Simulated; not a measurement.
# Quasiparticle gap of WS2 (layers cut from the bulk crystal)

Aim: the quasiparticle gap of WS2 (layers cut from the bulk crystal), starting from PBE.

Calculated with an electronic-structure code; PBE, then G0W0 on it, plane waves, PAW.

### 1. The structure

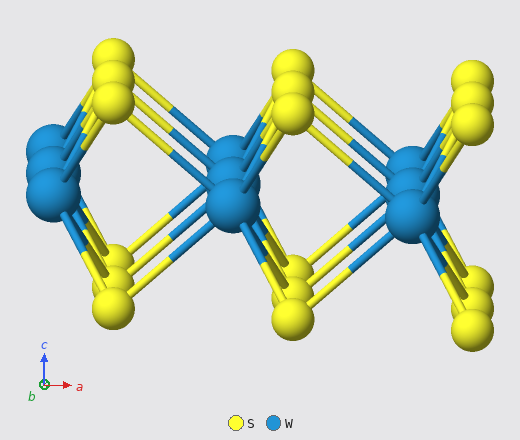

Start, viewed nearly edge on; sulfur yellow, tungsten blue. 3×3×1 cells are drawn.

The cell holds 3 atoms: 2 S and 1 W. Its edges and angles: a = 3.160 Å, b = 3.160 Å, c = 29.500 Å, α = 90.0°, β = 90.0°, γ = 120.0°. It derives from WS2. Vacuum lies along c.

The structure was relaxed with PBE-D3(BJ). The runs that relaxed it are not among those shown. Spin-orbit coupling is left out unless a step names it. The Coulomb interaction is cut off across the vacuum.

### 2. The PBE band structure

Levels along a band path, at the cheap level, show where the edges lie and whether the meshes to come will hold them.

This step: DFT, PBE, plane waves, PAW; PAW set soft_1.

Input file input.yaml:

```yaml
crystal:
  lattice:
    - [3.1596916238, 0.0, 0.0]
    - [-1.5798458119, 2.7363732143, 0.0]
    - [0.0, 0.0, 29.5]
  atoms:
    - { symbol: S, position: [0.6666666667, 0.3333333333, 0.4465721937] }
    - { symbol: W, position: [0.3333333333, 0.6666666667, 0.5] }
    - { symbol: S, position: [0.6666666667, 0.3333333333, 0.5534278063] }
  periodic: [true, true, false]
kpoints:
  mp_grid: { grid: [9, 9, 1] }
  band_path:
    path:
      - [0, 0, 0]
      - [0.5, 0, 0]
      - [0.3333333333333, 0.3333333333333, 0]
      - [0, 0, 0]
    npoints: 10
hamiltonian:
  xc: pbe
  pseudopotentials: { kind: paw, paw: { folder: soft_1 } }
scf:
  occupations: { method: fermi_dirac, width: 0.02 }
  n_extra_bands: 5
output:
  eigenvalues: true
  write_density: true
  write_potential: true
  elf: true
  volumetric_format: npy
```

Started as:

```
> dft run input.yaml --threads 2 --pin off --max-ram 73728MiB --backend cuda --events-out ev --progress --plain --runs-dir out --devices 1 --max-vram 13GiB
```

Numbers of over 12 decimals in the logs are rounded to 6 here.

What it wrote:

```text
scf.n_extra_bands = 5 over 13 filled bands (N_el = 26.0): the run solves 18 bands
GPUs: using 1 of 1 available (devices: 1).
Engine: dft, x86_64-unknown-linux-gnu
Pseudopotentials: kind: paw
Pseudopotential: S, paw, valence charge 6, recommended cutoff 420 eV (normal), soft_1/S.paw
Pseudopotential: W, paw, valence charge 14, recommended cutoff 420 eV (normal), soft_1/W.paw
Functional definition: PBE
  parameter kappa = 0.804
  parameter beta = 0.066725
  exchange = pbe_x(kappa = kappa, mu = beta*pi^2/3)
  correlation = pbe_c(beta = beta)
device memory: the entry about to start is reckoned to put 1.6 GiB on a device that reports 71.2 GiB free (of which the cap on the GPU budget leaves the run 13.0 GiB)
GPU FFT provider: cuFFT
GPU libraries: cuBLAS 13.8.2, cuFFT 12.4.0, cuSOLVER 12.3.4
Crystal: 3 atoms, lattice volume = 255.060 Å³
Basis set: ecut = 420 eV, 4935 PW (Γ)
Bands: 18, of which v1, the nominal top of the filled ones, is band 13 counted from 1 (12 counted from 0)
Symmetry: 12 space group operations
Space group: P-6m2 (ITA 187), of the structure as read, at distance tolerance 6.3e-5 Å
k-points: 12 of 81 (time reversal used)
Non-local potential: S, projectors of the file, l = 0: 2, l = 1: 2, l = 2: 1
Non-local potential: W, projectors of the file, l = 0: 3, l = 1: 2, l = 2: 2, l = 3: 1
PAW form: soft (Blöchl's): semilocal exchange-correlation on the pseudo side does not see the compensation charge
PAW one-centre angular grid: S, 110 points (default); XC on 64 Gauss nodes
PAW one-centre angular grid: W, 590 points (default); XC on 64 Gauss nodes
Initial density: superposition of atomic densities (neutral atoms: chi_scale 0, normalization atom)
Initial wavefunctions: pseudopotential atomic-orbital guess
GPU buffer pool allocated for 115200 grid points (all kernels)
GPU transforms: local potential and band sums: pruned to the plane-wave sphere, on 24×24×200
Functional: x = pbe(κ = 0.804, μ = 0.219515), c = pbe(β = 0.066725)
SCF iter   1: F=—  HF=-12192.943647 eV  |F-HF|=—  |Δ(HF+E_count)|=         —  Δρ=2.16e-2  dr2=1.36e0  ethr=3.10e-3  ⟨swp⟩=19.8  Hψ=2609  notcnv=0
preconditioner: auto → none  [insulator: Δε(μ)=1.923 eV  Ē_g=9.702 eV  σ=0.020 eV  W_gap=1.00  n_scr=16 (ndim 8)  ℏωp=9.9 eV  f_vac=0.756  D(μ)=0.00/eV (n_scr^D=0)  ε∞_Penn≈2.0]
SCF iter   2: F=—  HF=-12192.563585 eV  |F-HF|=—  |Δ(HF+E_count)|=   3.80e-1  Δρ=9.20e-3  dr2=2.28e-1  ethr=3.10e-3  ⟨swp⟩=4.5  Hψ=653  notcnv=0  defer=12
SCF iter   3: F=—  HF=-12192.589959 eV  |F-HF|=—  |Δ(HF+E_count)|=   2.64e-2  Δρ=7.48e-3  dr2=4.08e-1  ethr=8.76e-4  ⟨swp⟩=4.3  Hψ=519  notcnv=0  defer=12
SCF iter   4: F=—  HF=-12192.526316 eV  |F-HF|=—  |Δ(HF+E_count)|=   6.36e-2  Δρ=3.42e-3  dr2=2.04e-2  ethr=8.76e-4  ⟨swp⟩=3.5  Hψ=446  notcnv=0  defer=12
SCF iter   5: F=—  HF=-12192.526101 eV  |F-HF|=—  |Δ(HF+E_count)|=   2.16e-4  Δρ=6.35e-4  dr2=1.94e-3  ethr=7.86e-5  ⟨swp⟩=3.5  Hψ=455  notcnv=0  defer=12
SCF iter   6: F=—  HF=-12192.525891 eV  |F-HF|=—  |Δ(HF+E_count)|=   2.09e-4  Δρ=2.47e-4  dr2=1.10e-4  ethr=7.45e-6  ⟨swp⟩=2.8  Hψ=395  notcnv=0  defer=12
SCF iter   7: F=—  HF=-12192.525845 eV  |F-HF|=—  |Δ(HF+E_count)|=   4.61e-5  Δρ=7.07e-5  dr2=3.07e-5  ethr=4.23e-7  ⟨swp⟩=3.8  Hψ=500  notcnv=0  defer=12
SCF iter   8: F=—  HF=-12192.525971 eV  |F-HF|=—  |Δ(HF+E_count)|=   1.25e-4  Δρ=2.18e-5  dr2=2.99e-6  ethr=1.18e-7  ⟨swp⟩=3.1  Hψ=372  notcnv=0  defer=12
SCF iter   9: F=-12192.525970 eV  HF=-12192.525970 eV  |F-HF|=7.61e-8  |Δ(HF+E_count)|=   5.26e-7  Δρ=4.85e-6  dr2=9.02e-8  ethr=3.85e-10  ⟨swp⟩=16.2  Hψ=1482  notcnv=0
SCF 1 converged in 9 iterations: F = -12192.525970 eV  dr2 = 9.02e-8
  greatest PAW one-centre occupation: 0.999 electrons in one spin orbital (limit 2), on the W atom at site 1 (counted from 0), in its partial waves of l = 0
device memory: the entry about to start is reckoned to put 1.6 GiB on a device that reports 65.4 GiB free (of which the cap on the GPU budget leaves the run 13.0 GiB)
NSCF: frozen V_eff on 31 k-points, pencils in batches of 32, up to order 80
WARN: The output density's exchange-correlation potential varies sharply where the density is thin. Do not read a vacuum level from v_tot or v_xc, or from such a field of the output density. On a cell that repeats whose density bears no net charge and no dipole along the vacuum's axis use v_es (v_loc + v_h of the components); under efield.dipole_correction with no amplitude use v_es + v_field, which holds any externa [...]
SCF converged after 9 iterations
Free energy (F): -12192.525970 eV
Harris-Foulkes:  -12192.525970 eV  (|F-HF|=7.61e-8)
Internal energy: -12192.525970 eV  (E = F + TS)
E sigma→0 (E₀):  -12192.525970 eV
Fermi energy:    -4.725506 eV
--- Per-component energies (eV) ---
  E_band       = -622.091715
  E_kinetic    = 634.159860
  E_local      = -43532.024067  (includes V_loc(G=0)·N_el)
  E_nonlocal   = 43.788459
  E_hartree    = 21405.270715
  E_xc         = -445.877981
  E_vxc        = -397.318762  (∫ρ·V_xc dr)
  E_paw        = -9794.686430  (= ΣΔE_a)
  E_vpaw       = -181.245435  (= ΣTr[D̂ρ^β])
  E_aug_tail   = 0.000155  (compensation charges beyond the density's cutoff)
  E_ewald      = 19496.843319
  E_smearing   = -0.000000  (= −TS)
  E_closure    = -0.000000  (closes the sum)
  Σ components = -12192.525970   (vs F -12192.525970, Δ=0.00e0)
--- Band table (eV; the first three rows and the last of 12) ---
  k-point 0: bands = [... 9 lower, -7.8798, -7.2534, -7.2534, -5.8176, -2.7463, -2.7463, -2.6148, -2.6148, ... 1 higher]
  k-point 1: bands = [... 9 lower, -8.2987, -7.5651, -7.0600, -5.9176, -3.0750, -2.8804, -2.7884, -2.3824, ... 1 higher]
  k-point 2: bands = [... 9 lower, -8.1894, -7.7856, -7.2773, -6.4191, -3.4318, -3.0670, -2.6310, -1.6886, ... 1 higher]
  k-point 11: bands = [... 9 lower, -9.5819, -8.9741, -8.1157, -5.6854, -3.7656, -2.3916, -1.6130, -0.0453, ... 1 higher]
```

It took 11 s on 1 × NVIDIA H100 80GB HBM3 (shared by 6 runs) with 2 threads of AMD EPYC 7R13 (Zen 3), shared host; peak memory 0.96 GiB; 3.1 s of CPU time.

In the SCF lines HF is the Harris–Foulkes energy and dr2 the Hartree energy of the density residual, in eV; the loop may stop once dr2 is under the threshold and the program's other checks hold. Hψ counts applications of the Hamiltonian.

Numbers from this step:

```
filled bands                    : 13
gap                             : 1.920 eV
valence top at                  : K
conduction bottom at            : K
least direct gap                : 1.920 eV
cell height                     : 29.5 Å
thickness between outer atoms   : 3.152 Å
ionisation potential (top face) : 5.685 eV
electron affinity (top face)    : 3.766 eV
```

The gap is direct, at (0.333, 0.333, 0.000).

The electronic bands at the labelled points (eV, zero at the top of the highest nominally filled band):

```
point  band 10  band 11  band 12  band 13  band 14  band 15  band 16  band 17
    Γ    -2.19    -1.57    -1.57    -0.13     2.94     2.94     3.07     3.07
    M    -3.40    -2.19    -1.22    -0.95     2.95     3.37     4.05     4.75
    K    -3.90    -3.29    -2.43     0.00     1.92     3.29     4.07     5.64
    Γ    -2.19    -1.57    -1.57    -0.13     2.94     2.94     3.07     3.07
```

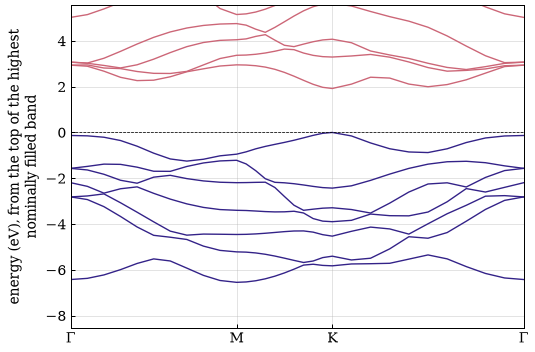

Electronic bands along the path; lines of filled and empty bands in two colours.

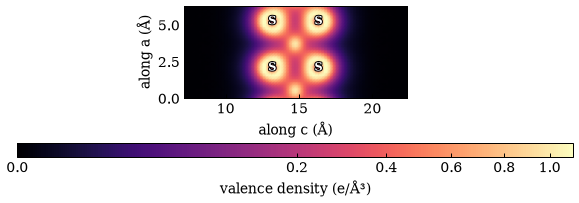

Valence density in the ca plane at fractional y = 0.333, with atoms of S within 0.2 Å of it. It is the smooth field of the valence electrons, not physical close to the nuclei. The colour scale is stretched toward low values. The far vacuum is left out of the map.

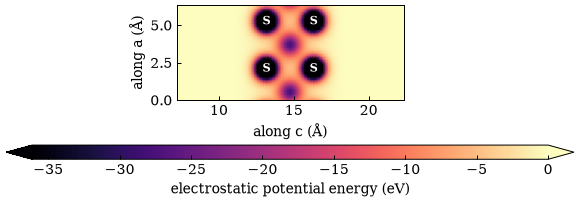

Electrostatic potential energy in the ca plane at fractional y = 0.333, with atoms of S within 0.2 Å of it. With pseudopotentials it is smooth inside the atoms' cores, unlike the true potential. The far vacuum is left out of the map.

### 3. The quasiparticle correction

Now the one-shot GW correction: screening in the RPA, then the self-energy of the levels asked for. This step takes PAW set soft_1 files.

This step: G0W0 on PBE, plane waves, PAW; PAW set soft_1.

input.yaml, the sections that differ from step 2:

```yaml
kpoints:
  mp_grid: { grid: [9, 9, 1] }
scf:
  occupations: { method: fixed }
  convergence: { dr2_threshold: 1.0e-10 }
gw:
  n_empty_bands: 339
  ecut_chi: 70.0
  qp_bands: [v2, c2]
  qp_kpoints: band_edges
  screening: { model: contour_deformation }
# crystal, hamiltonian: as in step 2
# output: removed
```

What it wrote:

```text
GPUs: using 1 of 1 available (devices: 1).
[...]
GPU FFT provider: cuFFT
GPU libraries: cuBLAS 13.8.2, cuFFT 12.4.0, cuSOLVER 12.3.4
Crystal: 3 atoms, lattice volume = 255.060 Å³
Basis set: ecut = 420 eV, 4935 PW (Γ)
Bands: 17, of which v1, the nominal top of the filled ones, is band 13 counted from 1 (12 counted from 0)
Symmetry: 12 space group operations
[...]
k-points: 12 of 81 (time reversal used)
[...]
GPU buffer pool allocated for 115200 grid points (all kernels)
[...]
SCF iter   1: F=—  HF=-12192.942532 eV  |F-HF|=—  |Δ(HF+E_count)|=         —  Δρ=2.15e-2  dr2=1.36e0  ethr=3.10e-3  ⟨swp⟩=7.8  Hψ=1484  notcnv=0  defer=17
[...]
SCF iter  12: F=-12192.525970 eV  HF=-12192.525970 eV  |F-HF|=3.64e-12  |Δ(HF+E_count)|=  3.80e-10  Δρ=8.44e-8  dr2=2.16e-11  ethr=1.00e-12  ⟨swp⟩=12.0  Hψ=1663  notcnv=0
SCF 1 converged in 12 iterations: F = -12192.525970 eV  dr2 = 2.16e-11
[...]
NSCF: frozen V_eff on 12 k-points, pencils in batches of 32, up to order 68
the band table was solved once the SCF had ended and its energy, with any forces and stress, was formed, with the checks that follow a solve (1952 applications of the Hamiltonian). They found nothing against the state; the energy, forces and stress were not computed again (output.eigenvalues in the input reference)
[...]
NSCF: frozen V_eff on 12 k-points
G₀W₀ screening: q 1/12
[... further progress lines ...]
[...]
SCF converged after 12 iterations
Free energy (F): -12192.525970 eV
[...]
Internal energy: -12192.525970 eV  (E = F + TS)
E sigma→0 (E₀):  -12192.525970 eV
Fermi energy:    -5.685149 eV
[...]
--- Band table (eV; the first three rows and the last of 12) ---
  k-point 0: bands = [... 9 lower, -7.8795, -7.2531, -7.2531, -5.8174, -2.7460, -2.7460, -2.6145, -2.6145]
  k-point 1: bands = [... 9 lower, -8.2984, -7.5648, -7.0597, -5.9174, -3.0747, -2.8801, -2.7881, -2.3822]
  k-point 2: bands = [... 9 lower, -8.1891, -7.7853, -7.2769, -6.4189, -3.4316, -3.0667, -2.6307, -1.6883]
  k-point 11: bands = [... 9 lower, -9.5816, -8.9738, -8.1155, -5.6851, -3.7654, -2.3914, -1.6128, -0.0451]
--- G₀W₀: contour deformation, 6 samples at zero and on the imaginary axis and 3 off it, 81 q-points, 339 empty bands' worth ---
  eigenvalues of the whole cell's RPA ε∞ on this k-mesh (on a slab, of 1 + 4πα/V) = 1.1677, 3.6207, 3.6207; static W/v taken at q = 0 is 0.490893
  gw.qp_kpoints: band_edges: 10 of 12 stored k-points solved, in 1 pass; an edge of the gap read off the rows below is read off those points alone
    valence top: of the k-points left out ik 8 came nearest to being solved in a further pass, in band 13 (counted from 1, as in the quasiparticle table): it holds the edge there only if its correction is more favourable than any solved in that band by at least 0.578 eV; those differ by 0.174 eV
    conduction bottom: of the k-points left out ik 7 came nearest to being solved in a further pass, in band 14 (counted from 1, as in the quasiparticle table): it holds the edge there only if its correction is more favourable than any solved in that band by at least 0.550 eV; those differ by 0.152 eV
    ik  band        ε_KS         Σx   Σc(E_QP)       V_xc       Z   E_QP_lin       E_QP  E_QP is
     0    12     -7.2531   -20.2135     1.6940   -18.3076  0.7373    -7.4661    -7.4651  root
     0    13     -5.8174   -18.1773     0.8771   -17.0576  0.7412    -6.0612    -6.0600  root
     0    14     -2.7460   -13.6910    -3.8851   -18.3336  0.7409    -1.9732    -1.9885  root
     0    15     -2.7460   -13.6910    -3.8851   -18.3336  0.7409    -1.9732    -1.9885  root
     1    12     -7.0597   -18.7594     2.0886   -16.2950  0.7380    -7.4388    -7.4354  root
     1    13     -5.9174   -18.5674     0.9460   -17.3941  0.7396    -6.1457    -6.1447  root
     1    14     -3.0747   -13.1495    -3.5973   -17.3976  0.7380    -2.4125    -2.4240  root
     1    15     -2.8801   -13.6185    -3.9269   -18.2931  0.7464    -2.1181    -2.1325  root
     2    12     -7.2769   -18.2572     2.3993   -15.4066  0.7315    -7.7337    -7.7282  root
     2    13     -6.4189   -18.9758     1.1838   -17.5711  0.7344    -6.6408    -6.6397  root
     2    14     -3.4316   -12.7979    -3.5472   -16.9503  0.7452    -2.8172    -2.8263  root
     2    15     -3.0667   -14.4398    -3.7073   -18.8435  0.7337    -2.3570    -2.3702  root
     3    12     -7.2351   -19.5397     2.1269   -17.1091  0.7328    -7.5412    -7.5388  root
     3    13     -6.9261   -18.5843     1.4229   -16.8946  0.7307    -7.1948    -7.1929  root
     3    14     -3.1033   -13.5779    -3.8545   -18.0725  0.7381    -2.4518    -2.4633  root
     3    15     -3.0672   -15.3963    -3.9652   -20.0805  0.7328    -2.3338    -2.3483  root
     4    12     -6.9354   -19.0723     2.1041   -16.6435  0.7371    -7.2626    -7.2601  root
     4    13     -6.7210   -18.1319     1.4950   -16.3004  0.7390    -7.0602    -7.0575  root
     4    14     -2.7946   -16.5222    -4.3204   -21.5904  0.7264    -2.0295    -2.0469  root
     4    15     -2.4846   -14.7948    -4.3366   -19.8048  0.7225    -1.7945    -1.8112  root
     5    12     -6.9415   -18.5893     2.2301   -15.9511  0.7378    -7.3537    -7.3496  root
     5    13     -6.2144   -19.0485     1.0987   -17.7375  0.7361    -6.4277    -6.4268  root
     5    14     -3.4633   -12.8879    -3.4678   -16.9714  0.7447    -2.8384    -2.8477  root
     5    15     -3.0074   -14.0047    -3.7370   -18.4246  0.7345    -2.3117    -2.3246  root
     6    12     -7.1930   -18.7508     2.4032   -15.9267  0.7317    -7.6186    -7.6140  root
     6    13     -6.6151   -19.3854     1.3189   -17.8546  0.7323    -6.8280    -6.8270  root
     6    14     -3.6077   -13.2553    -3.5051   -17.3796  0.7464    -2.9795    -2.9885  root
     6    15     -2.8760   -14.7366    -4.0466   -19.4785  0.7308    -2.1661    -2.1807  root
     9    12     -7.4151   -19.0690     2.5369   -16.1140  0.7263    -7.8381    -7.8333  root
     9    13     -6.4555   -19.2775     1.1956   -17.8805  0.7348    -6.6577    -6.6568  root
     9    14     -3.3963   -13.5212    -3.5219   -17.6509  0.7450    -2.7795    -2.7886  root
     9    15     -2.4624   -16.2573    -4.5410   -21.5400  0.7185    -1.6999    -1.7207  root
    10    12     -7.8654   -19.4076     2.7146   -16.2789  0.7153    -8.2851    -8.2795  root
    10    13     -6.0678   -18.7877     0.8332   -17.7604  0.7415    -6.2626    -6.2619  root
    10    14     -3.2676   -15.7411    -3.6621   -20.0722  0.7373    -2.5873    -2.5987  root
    10    15     -2.1892   -12.4888    -4.2410   -17.4597  0.7391    -1.4432    -1.4593  root
    11    12     -8.1155   -19.8636     2.8254   -16.6436  0.7062    -8.5156    -8.5100  root
    11    13     -5.6851   -18.8194     0.5074   -18.1494  0.7446    -5.8481    -5.8477  root
    11    14     -3.7654   -15.8388    -3.4053   -19.9091  0.7453    -3.0910    -3.1005  root
    11    15     -2.3914   -12.1305    -4.1599   -17.0045  0.7429    -1.6627    -1.6772  root
```

The job ended after 49 s (1 × NVIDIA H100 80GB HBM3 (shared by 6 runs) with 2 threads; peak memory 1.7 GiB).

This step gave:

```
bands summed                                 : 352
plane waves in the screening matrix          : 329
q-points in the mesh                         : 81
G0W0 gap on the mesh                         : 2.747 eV
k of the valence top                         : 0.3333, 0.3333, 0
k of the conduction bottom                   : 0.3333, 0.3333, 0
starting gap on the mesh                     : 1.920 eV
Z at the valence top                         : 0.7446
Z at the conduction bottom                   : 0.7453
least direct G0W0 gap on the computed points : 2.747 eV
```

The gap on the mesh goes from 1.92 eV to 2.75 eV, a correction of +0.83 eV. Between the two edge states, bare exchange in place of the xc potential would open the gap by 4.74 eV, and correlation takes back 3.91 eV.

(Continued in part 2 of 2.)

[Paths, hosts, dates, memory and timing lines, banners, echoed tables and standing remarks are left out of the program output.]

[Logs are printed without paths, hosts, clocks, repeated set-up lines and the standing remarks that a program may print on its own settings, such as how far it seeks lower states.]

[Runs of the session that timed out or met a known fault of the program may be left out.]

[Cells called generated may have been cut or substituted from an entry of the Crystallography Open Database or the Materials Project.]

[Hosts, paths, dates, database ids (printed as entryN), source tags and the programs' standing remarks are cut or masked in the printed files.]
